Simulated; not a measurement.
## Run report: Ta$_{12}$O, geometry relaxation (part 1 of 2)

The run: geometry relaxation of Ta$_{12}$O (slab, 13 atoms in the cell). Method and program: DFT PBE, scalar-relativistic, plane waves, PAW, PAW set soft_1, no spin polarisation.

The structure derives from an entry of the Crystallography Open Database. The input holds or restrains some coordinates. Forces given for the steps count only the free coordinates. Figures and captions count atoms from 1; the log counts them from 0 in places.

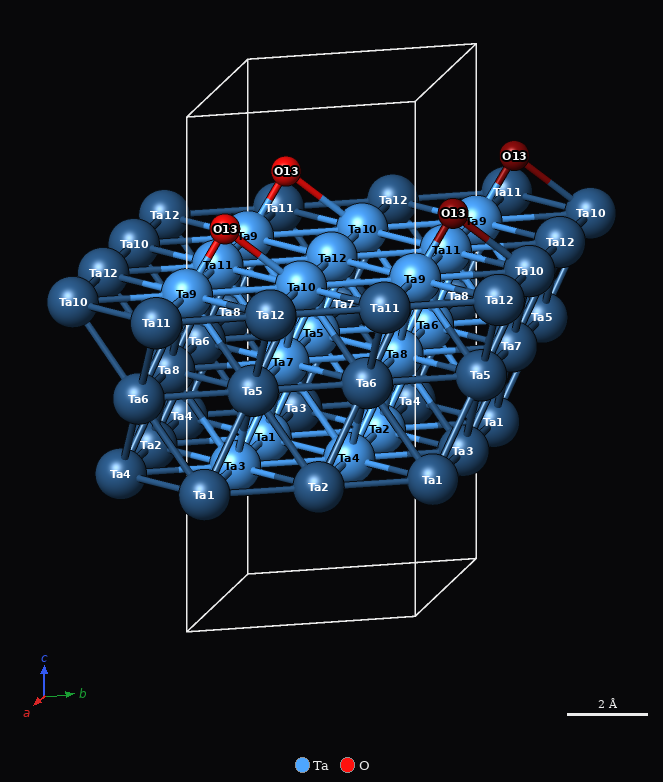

The structure as given in the input (ball-and-stick view of the cell of the calculation, with the vacuum cut short, seen slightly off an axis; neighbours outside the cell are drawn fainter; atoms are numbered from 1 in the order of the input). An atom can appear more than once, as a periodic image.

Results in brief:

| quantity | value |
| --- | --- |
| outcome | converged under the restraints of the input |
| electrons treated | 162 |
| free energy | −119755.5756 eV |
| work function, top face | 4.97 eV |
| work function, bottom face | 4.66 eV |
| Fermi energy | 3.699 eV |
| gap on the k-point mesh | none (metallic) |
| final volume | 627.31 Å³ |
| work function (upper face) | 4.97 eV |
| largest force (length of the vector) at the end, held atoms and coordinates included | 2.361 eV/Å |
| hardware | 4 threads of Intel Xeon (Granite Rapids), 32 GiB of memory available, shared host |
| wall time | 52 s (CPU time 3.4 min) |
| peak memory | 2 GiB |

Remarks:

Spin–orbit coupling is left out, which matters for Ta.

The input:
```yaml
crystal:
  lattice:
    - [5.9723607044, 0.0, 0.0]
    - [-2.9861803522, 5.1722160905, 0.0]
    - [0.0, 0.0, 20.3075820957]
  atoms:
    - { symbol: Ta, position: [0.3333333333, 0.1666666667, 0.196970766] }
    - { symbol: Ta, position: [0.3333333333, 0.6666666667, 0.196970766] }
    - { symbol: Ta, position: [0.8333333333, 0.1666666667, 0.196970766] }
    - { symbol: Ta, position: [0.8333333333, 0.6666666667, 0.196970766] }
    - { symbol: Ta, position: [0.1666666667, 0.3333333333, 0.3153261445] }
    - { symbol: Ta, position: [0.1666666667, 0.8333333333, 0.3153261445] }
    - { symbol: Ta, position: [0.6666666667, 0.3333333333, 0.3153261445] }
    - { symbol: Ta, position: [0.6666666667, 0.8333333333, 0.3153261445] }
    - { symbol: Ta, position: [0.0, 0.0, 0.4337090479] }
    - { symbol: Ta, position: [0.0, 0.5, 0.4337090479] }
    - { symbol: Ta, position: [0.5, 0.0, 0.4337090479] }
    - { symbol: Ta, position: [0.5, 0.5, 0.4337090479] }
    - { symbol: O, position: [0.0, 0.1666666667, 0.5144670619] }
basis:
  ecutwfc: 420
kpoints:
  mp_grid: { grid: [6, 6, 1] }
hamiltonian:
  xc: pbe
  pseudopotentials: { kind: paw, paw: { folder: soft_1 } }
scf:
  occupations: { method: gaussian, width: 0.1 }
output:
  forces: true
  eigenvalues: true
relax:
  adjacent_minimum: "off"
  f_tol: 0.025
  max_steps: 16
  constraints:
    - { sites: [0, 1, 2, 3, 4, 5, 6, 7, 8, 9, 10, 11] }
    - { sites: [12], fix: xy }
efield:
  axis: 3
  dipole_correction: true
  ramp_width: 0.04
```

Launch command:
```bash
dft run input.yaml --threads 4 --pin off --max-ram 12288MiB --backend cpu --events-out ev --progress --plain --runs-dir out
```

Output:
```
Engine: dft, x86_64-unknown-linux-gnu
Pseudopotentials: kind: paw
Pseudopotential: Ta, paw, valence charge 13, recommended cutoff 420 eV (normal), [file]
Pseudopotential: O, paw, valence charge 6, recommended cutoff 420 eV (normal), [file]
Functional definition: PBE
  parameter kappa = 0.804
  parameter beta = 0.06672455060314922
  exchange = pbe_x(kappa = kappa, mu = beta*pi^2/3)
  correlation = pbe_c(beta = beta)
Crystal: 13 atoms, lattice volume = 627.308 Å³
Basis set: ecut = 420 eV, 12187 PW (Γ), exchange–correlation on 80×80×288 points (8 copies of the dense FFT grid, shifted against one another)
Bands: 98, of which v1, the nominal top of the filled ones, is band 81 counted from 1 (80 counted from 0)
Symmetry: 1 space group operations
Space group: P1 (ITA 1), of the structure as read, at distance tolerance 8.6e-5 Å
k-points: 20 of 36 (time reversal used)
Non-local potential: Ta, projectors of the file, l = 0: 3, l = 1: 2, l = 2: 2, l = 3: 1
Non-local potential: O, projectors of the file, l = 0: 2, l = 1: 2, l = 2: 1
PAW form: soft (Blöchl's): semilocal exchange-correlation on the pseudo side does not see the compensation charge
PAW one-centre angular grid: Ta, 590 points (default); XC on 64 Gauss nodes
PAW one-centre angular grid: O, 110 points (default); XC on 64 Gauss nodes
Initial density: superposition of atomic densities (neutral atoms: chi_scale 0, normalization atom)
Initial wavefunctions: pseudopotential atomic-orbital guess
Functional: x = pbe(κ = 0.804, μ = 0.2195149727645171), c = pbe(β = 0.06672455060314922)
SCF iter   1: F=—  HF=-119763.012850 eV  |F-HF|=—  |Δ(HF+E_count)|=         —  Δρ=4.72e-2  dr2=7.10e1  ethr=3.10e-3  p=-0.000 e·Å  D=-4.53e-6 V/Å  ΔV_dip=0.00 eV  dr2_dipole=2.85e0  V_vac-E_F(+/−)=6.94/6.94 eV  ⟨swp⟩=9.4  Hψ=9421  notcnv=0
efield: sawtooth ramp at fractional position 0.8357 (placed from the atoms, in the widest stretch of the axis that holds none; the zero of the levels goes with the place), width 0.0400; the density the first Hamiltonian is built on has a dipole p = -0.000 e·Å; the dipole correction subtracts the counter field D = -4.53e-6 V/Å, which shifts the + side's vacuum level by +0.00 eV against the − side's; the planar-averaged density in the ramp window peaks in size at 5.3e-6 e/Å³
preconditioner: auto → LDOS  [metal: Δε(μ)=0.002 eV  Ē_g=3.921 eV  σ=0.100 eV  W_gap=0.01  n_scr=98 (ndim 8)  ℏωp=11.9 eV  f_vac=0.531  D(μ)=13.05/eV (n_scr^D=66)  β→1.0]
SCF iter   2: F=—  HF=-119760.344928 eV  |F-HF|=—  |Δ(HF+E_count)|=    2.67e0  Δρ=5.83e-2  dr2=5.06e1  ethr=3.10e-3  p=-0.209 e·Å  D=-6.02e-2 V/Å  ΔV_dip=1.22 eV  dr2_dipole=3.54e0  V_vac-E_F(+/−)=4.40/3.18 eV  ⟨swp⟩=4.2  Hψ=4961  notcnv=0  defer=108
SCF iter   3: F=—  HF=-119755.430633 eV  |F-HF|=—  |Δ(HF+E_count)|=    4.91e0  Δρ=1.00e-2  dr2=1.23e0  ethr=3.10e-3  p=-0.084 e·Å  D=-2.41e-2 V/Å  ΔV_dip=0.49 eV  dr2_dipole=1.36e-1  V_vac-E_F(+/−)=5.53/5.04 eV  ⟨swp⟩=3.7  Hψ=4590  notcnv=0  defer=106
SCF iter   4: F=—  HF=-119755.378450 eV  |F-HF|=—  |Δ(HF+E_count)|=   5.22e-2  Δρ=3.06e-3  dr2=1.08e-1  ethr=7.61e-4  p=-0.088 e·Å  D=-2.55e-2 V/Å  ΔV_dip=0.52 eV  dr2_dipole=2.25e-2  V_vac-E_F(+/−)=5.35/4.83 eV  ⟨swp⟩=2.1  Hψ=2906  notcnv=0  defer=109
SCF iter   5: F=—  HF=-119755.388234 eV  |F-HF|=—  |Δ(HF+E_count)|=   9.78e-3  Δρ=9.93e-4  dr2=8.94e-3  ethr=6.67e-5  p=-0.095 e·Å  D=-2.75e-2 V/Å  ΔV_dip=0.56 eV  dr2_dipole=3.98e-4  V_vac-E_F(+/−)=5.27/4.71 eV  ⟨swp⟩=2.4  Hψ=2815  notcnv=0  defer=109
SCF iter   6: F=—  HF=-119755.388549 eV  |F-HF|=—  |Δ(HF+E_count)|=   3.14e-4  Δρ=3.78e-4  dr2=1.66e-3  ethr=5.52e-6  p=-0.095 e·Å  D=-2.74e-2 V/Å  ΔV_dip=0.56 eV  dr2_dipole=1.08e-4  V_vac-E_F(+/−)=5.25/4.70 eV  ⟨swp⟩=2.4  Hψ=3612  notcnv=0  defer=109
SCF iter   7: F=—  HF=-119755.388819 eV  |F-HF|=—  |Δ(HF+E_count)|=   2.70e-4  Δρ=1.46e-4  dr2=2.16e-4  ethr=1.03e-6  p=-0.096 e·Å  D=-2.78e-2 V/Å  ΔV_dip=0.56 eV  dr2_dipole=1.32e-5  V_vac-E_F(+/−)=5.24/4.67 eV  ⟨swp⟩=2.8  Hψ=3293  notcnv=0  defer=109
SCF iter   8: F=—  HF=-119755.388828 eV  |F-HF|=—  |Δ(HF+E_count)|=   9.49e-6  Δρ=4.69e-5  dr2=4.00e-5  ethr=1.34e-7  p=-0.098 e·Å  D=-2.82e-2 V/Å  ΔV_dip=0.57 eV  dr2_dipole=1.27e-6  V_vac-E_F(+/−)=5.24/4.67 eV  ⟨swp⟩=2.1  Hψ=2909  notcnv=0  defer=109
SCF iter   9: F=-119755.388831 eV  HF=-119755.388832 eV  |F-HF|=1.47e-6  |Δ(HF+E_count)|=   3.75e-6  Δρ=1.97e-5  dr2=4.34e-6  ethr=9.65e-9  p=-0.098 e·Å  D=-2.83e-2 V/Å  ΔV_dip=0.58 eV  dr2_dipole=1.25e-7  V_vac-E_F(+/−)=5.24/4.66 eV  ⟨swp⟩=17.7  Hψ=9635  notcnv=0
SCF 1 converged in 9 iterations: F = -119755.388831 eV  dr2 = 4.34e-6
  greatest PAW one-centre occupation: 0.999 electrons in one spin orbital (limit 2), on the Ta atom at site 8 (counted from 0), in its partial waves of l = 0
relax step   1: F+E_penalty+E_count = -119755.38883062 eV  Δ(F+E_penalty+E_count) = +0.000e0 eV  max|allowed force component| = 2.690e0 eV/Å  Δτ_max = 0.0000 Å  (9 SCF iters, dr2 threshold 1.56e-5 eV, accepted)
Initial density: handed on by an earlier stage of this run
Initial wavefunctions: those handed on with the density
iter 1 solved again at ethr=4.80e-5 eV; its pass at ethr=3.10e-3 eV (dr2=7.78e-2 eV) is discarded
SCF iter   1: F=—  HF=-119755.599985 eV  |F-HF|=—  |Δ(HF+E_count)|=         —  Δρ=4.12e-3  dr2=7.99e-2  ethr=4.80e-5  p=-0.098 e·Å  D=-2.83e-2 V/Å  ΔV_dip=0.58 eV  dr2_dipole=5.48e-3  V_vac-E_F(+/−)=5.24/4.66 eV  ⟨swp⟩=2.0  Hψ=6100  notcnv=0  defer=97
efield: sawtooth ramp at fractional position 0.8357 (handed on by an earlier solve), width 0.0400; the density the first Hamiltonian is built on has a dipole p = -0.098 e·Å; the dipole correction subtracts the counter field D = -2.83e-2 V/Å, which shifts the + side's vacuum level by +0.58 eV against the − side's; the planar-averaged density in the ramp window peaks in size at 7.1e-6 e/Å³
preconditioner: auto → LDOS  [metal: Δε(μ)=0.020 eV  Ē_g=3.514 eV  σ=0.100 eV  W_gap=0.11  n_scr=98 (ndim 8)  ℏωp=11.9 eV  f_vac=0.542  D(μ)=19.85/eV (n_scr^D=134)  β→1.0]
SCF iter   2: F=—  HF=-119755.580239 eV  |F-HF|=—  |Δ(HF+E_count)|=   1.97e-2  Δρ=1.66e-3  dr2=2.20e-2  ethr=4.80e-5  p=-0.046 e·Å  D=-1.31e-2 V/Å  ΔV_dip=0.27 eV  dr2_dipole=1.09e-3  V_vac-E_F(+/−)=4.93/4.66 eV  ⟨swp⟩=3.0  Hψ=3634  notcnv=0  defer=97
SCF iter   3: F=—  HF=-119755.575432 eV  |F-HF|=—  |Δ(HF+E_count)|=   4.81e-3  Δρ=2.74e-4  dr2=5.91e-4  ethr=1.36e-5  p=-0.057 e·Å  D=-1.65e-2 V/Å  ΔV_dip=0.34 eV  dr2_dipole=1.40e-6  V_vac-E_F(+/−)=5.00/4.66 eV  ⟨swp⟩=3.0  Hψ=3439  notcnv=0  defer=98
SCF iter   4: F=—  HF=-119755.575370 eV  |F-HF|=—  |Δ(HF+E_count)|=   6.21e-5  Δρ=7.76e-5  dr2=1.20e-4  ethr=3.65e-7  p=-0.055 e·Å  D=-1.59e-2 V/Å  ΔV_dip=0.32 eV  dr2_dipole=2.31e-5  V_vac-E_F(+/−)=4.98/4.66 eV  ⟨swp⟩=3.0  Hψ=4002  notcnv=0  defer=98
SCF iter   5: F=-119755.575371 eV  HF=-119755.575373 eV  |F-HF|=2.90e-6  |Δ(HF+E_count)|=   3.80e-6  Δρ=2.99e-5  dr2=9.31e-6  ethr=6.17e-8  p=-0.055 e·Å  D=-1.58e-2 V/Å  ΔV_dip=0.32 eV  dr2_dipole=7.06e-7  V_vac-E_F(+/−)=4.98/4.66 eV  ⟨swp⟩=14.2  Hψ=8962  notcnv=0
SCF 2 converged in 5 iterations: F = -119755.575371 eV  dr2 = 9.31e-6
relax step   2: F+E_penalty+E_count = -119755.57537054 eV  Δ(F+E_penalty+E_count) = -1.865e-1 eV  max|allowed force component| = 1.160e-1 eV/Å  Δτ_max = 0.1241 Å  (5 SCF iters, dr2 threshold 1.00e-4 eV, accepted)
SCF iter   1: F=—  HF=-119755.575157 eV  |F-HF|=—  |Δ(HF+E_count)|=         —  Δρ=1.60e-4  dr2=1.29e-4  ethr=7.36e-7  p=-0.055 e·Å  D=-1.58e-2 V/Å  ΔV_dip=0.32 eV  dr2_dipole=5.31e-6  V_vac-E_F(+/−)=4.98/4.66 eV  ⟨swp⟩=3.0  Hψ=3876  notcnv=0
efield: sawtooth ramp at fractional position 0.8357 (handed on by an earlier solve), width 0.0400; the density the first Hamiltonian is built on has a dipole p = -0.055 e·Å; the dipole correction subtracts the counter field D = -1.58e-2 V/Å, which shifts the + side's vacuum level by +0.32 eV against the − side's; the planar-averaged density in the ramp window peaks in size at 6.9e-6 e/Å³
preconditioner: auto → LDOS  [metal: Δε(μ)=0.004 eV  Ē_g=3.515 eV  σ=0.100 eV  W_gap=0.02  n_scr=98 (ndim 8)  ℏωp=11.9 eV  f_vac=0.543  D(μ)=19.84/eV (n_scr^D=134)  β→1.0]
SCF iter   2: F=—  HF=-119755.575645 eV  |F-HF|=—  |Δ(HF+E_count)|=   4.88e-4  Δρ=5.60e-5  dr2=3.34e-5  ethr=7.98e-8  p=-0.053 e·Å  D=-1.52e-2 V/Å  ΔV_dip=0.31 eV  dr2_dipole=2.08e-6  V_vac-E_F(+/−)=4.97/4.66 eV  ⟨swp⟩=3.0  Hψ=3884  notcnv=0
SCF iter   3: F=—  HF=-119755.575640 eV  |F-HF|=—  |Δ(HF+E_count)|=   4.39e-6  Δρ=1.31e-5  dr2=1.98e-6  ethr=2.06e-8  p=-0.053 e·Å  D=-1.53e-2 V/Å  ΔV_dip=0.31 eV  dr2_dipole=1.56e-8  V_vac-E_F(+/−)=4.97/4.66 eV  ⟨swp⟩=2.8  Hψ=3285  notcnv=0
SCF iter   4: F=-119755.575641 eV  HF=-119755.575641 eV  |F-HF|=1.64e-7  |Δ(HF+E_count)|=   6.03e-7  Δρ=4.88e-6  dr2=4.46e-7  ethr=5.19e-10  p=-0.053 e·Å  D=-1.53e-2 V/Å  ΔV_dip=0.31 eV  dr2_dipole=5.84e-8  V_vac-E_F(+/−)=4.97/4.66 eV  ⟨swp⟩=11.0  Hψ=8901  notcnv=0
SCF 3 converged in 4 iterations: F = -119755.575641 eV  dr2 = 4.46e-7
relax step   3: F+E_penalty+E_count = -119755.57564070 eV  Δ(F+E_penalty+E_count) = -2.702e-4 eV  max|allowed force component| = 7.539e-3 eV/Å  Δτ_max = 0.0048 Å  (4 SCF iters, dr2 threshold 8.41e-7 eV, accepted)
iter 1 solved again at ethr=2.73e-10 eV; its pass at ethr=3.10e-3 eV (dr2=4.42e-7 eV) is discarded
SCF iter   1: F=—  HF=-119755.575644 eV  |F-HF|=—  |Δ(HF+E_count)|=         —  Δρ=4.88e-6  dr2=4.41e-7  ethr=2.73e-10  p=-0.053 e·Å  D=-1.53e-2 V/Å  ΔV_dip=0.31 eV  dr2_dipole=5.70e-8  V_vac-E_F(+/−)=4.97/4.66 eV  ⟨swp⟩=1.2  Hψ=4685  notcnv=0
efield: sawtooth ramp at fractional position 0.8357 (handed on by an earlier solve), width 0.0400; the density the first Hamiltonian is built on has a dipole p = -0.053 e·Å; the dipole correction subtracts the counter field D = -1.53e-2 V/Å, which shifts the + side's vacuum level by +0.31 eV against the − side's; the planar-averaged density in the ramp window peaks in size at 7.0e-6 e/Å³
SCF iter   2: F=—  HF=-119755.575641 eV  |F-HF|=—  |Δ(HF+E_count)|=   3.40e-6  Δρ=3.86e-6  dr2=2.15e-7  ethr=2.72e-10  p=-0.053 e·Å  D=-1.53e-2 V/Å  ΔV_dip=0.31 eV  dr2_dipole=3.61e-9  V_vac-E_F(+/−)=4.97/4.66 eV  ⟨swp⟩=2.0  Hψ=3266  notcnv=0
SCF iter   3: F=-119755.575641 eV  HF=-119755.575641 eV  |F-HF|=9.94e-9  |Δ(HF+E_count)|=   5.89e-8  Δρ=9.39e-7  dr2=1.30e-8  ethr=6.17e-11  p=-0.053 e·Å  D=-1.53e-2 V/Å  ΔV_dip=0.31 eV  dr2_dipole=1.96e-9  V_vac-E_F(+/−)=4.97/4.66 eV  ⟨swp⟩=3.0  Hψ=7576  notcnv=0
SCF 4 converged in 3 iterations: F = -119755.575641 eV  dr2 = 1.30e-8
relax step   4: F+E_penalty+E_count = -119755.57564104 eV  Δ(F+E_penalty+E_count) = -3.324e-7 eV  max|allowed force component| = 7.533e-3 eV/Å  Δτ_max = 0.0000 Å  (3 SCF iters, accepted)
```

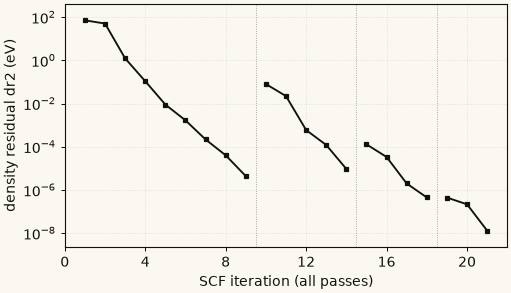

Convergence of the self-consistent field: density residual dr2 against the SCF iteration. The dotted lines part the SCF passes of the relaxation: geometry steps, rejected trials and re-solves on a re-selected basis. The passes take 9, 5, 4 and 3 iterations.

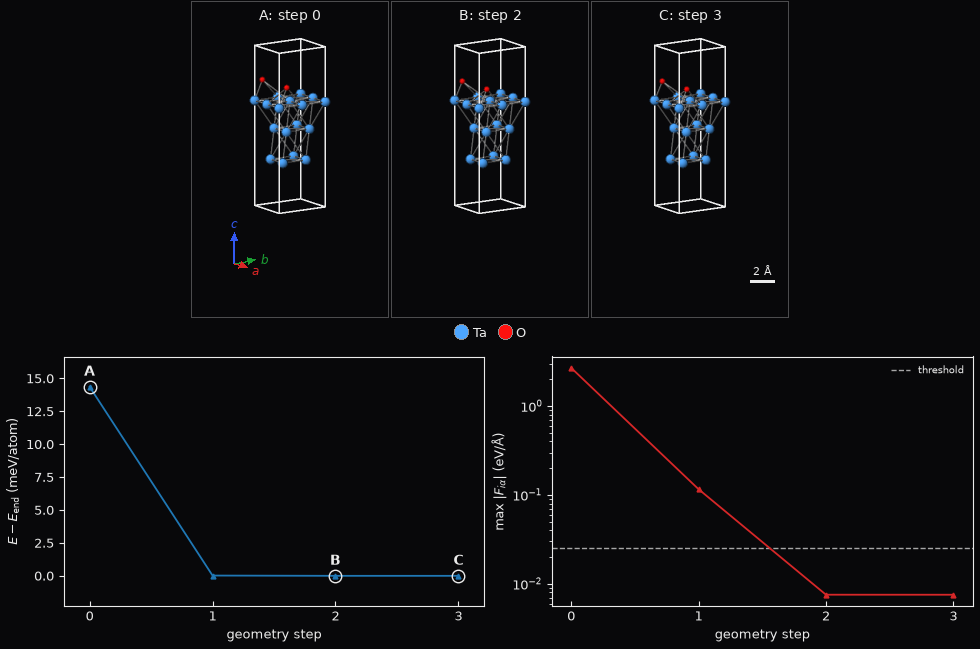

Frames of the restrained relaxation (ball-and-stick view of the cell of the calculation, with the vacuum cut short, seen slightly off an axis) above the curves, on which the letters mark them (the first geometry is step 0 here and step 1 in the log).

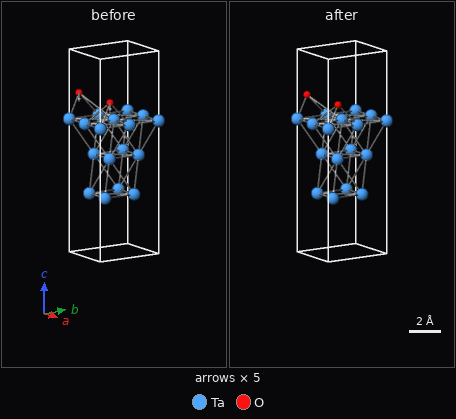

Before (left) and after (right) the restrained relaxation, at one scale (ball-and-stick view of the cell of the calculation, with the vacuum cut short, seen slightly off an axis). The white arrows give the displacements, magnified 5 times. The atom that moves furthest is O13 (0.13 Å). Ta stays in place. The lattice vectors keep their values. Among the contacts that change: Ta9–O13 1.918 → 1.810 Å, Ta10–O13 2.579 → 2.499 Å, Ta11–O13 3.102 → 3.036 Å. Among the angles that change: Ta9–O13–Ta10 81.8° → 86.2°, Ta11–O13–Ta12 112.9° → 116.8°, Ta9–O13–Ta11 68.4° → 71.0°. The energy falls by 14.4 meV per atom in 3 geometry steps. The largest force component goes from 2.7 to 0.0075 eV/Å. (Atoms are counted from 1 in the order of the input.)
